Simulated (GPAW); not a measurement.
# The refractive index n and extinction coefficient k of BaS

BaS, cubic, space group Fm3̄m (No. 225), a = 6.388 Å. The run used LDA in GPAW, in the random-phase approximation with local fields, on a mesh of 16 × 16 × 16 k-points, with Lorentzian lines of 0.20 eV full width, widened afterwards by a Gaussian of 0.32 eV to dampen the ripples of the k-mesh. The curves follow from the dielectric function.

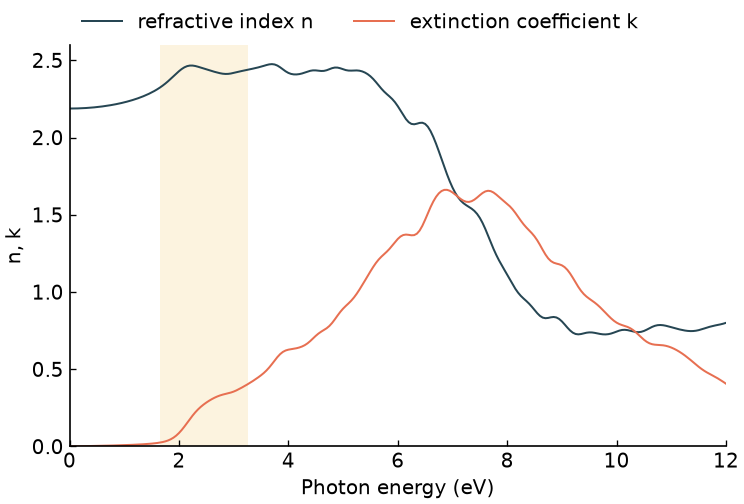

Far below the gap n is 2.19, and at 1 eV it has grown to 2.23. The smallest vertical gap on the mesh is 2.07 eV. Visible light is shaded.

Weak waves in the curves can still stem from the k-mesh. Excitons are missing, so measured absorption is stronger near its onset. The gap of LDA is as a rule too small: direct transitions that show just above it here may need more energy in the real crystal.

Unless a measurement is named, the values are calculated.

Measured cost of this study's runs, whether or not they are used above (GPAW, LDA, BaS, 2 atoms, cutoff 400 eV), all on 1 thread of Arm Neoverse V2, shared host:

| run | k-mesh | local-field cutoff | wall time |
| --- | --- | --- | --- |
| SCF | 6×6×6 | – | 3.9 s |
| states at fixed density | 16×16×16 | – | 2.8 min |
| dielectric function | 16×16×16 | 50 eV | 20 s |

Each time is that of one step. Some steps read the files of earlier runs, which need not all be listed here.
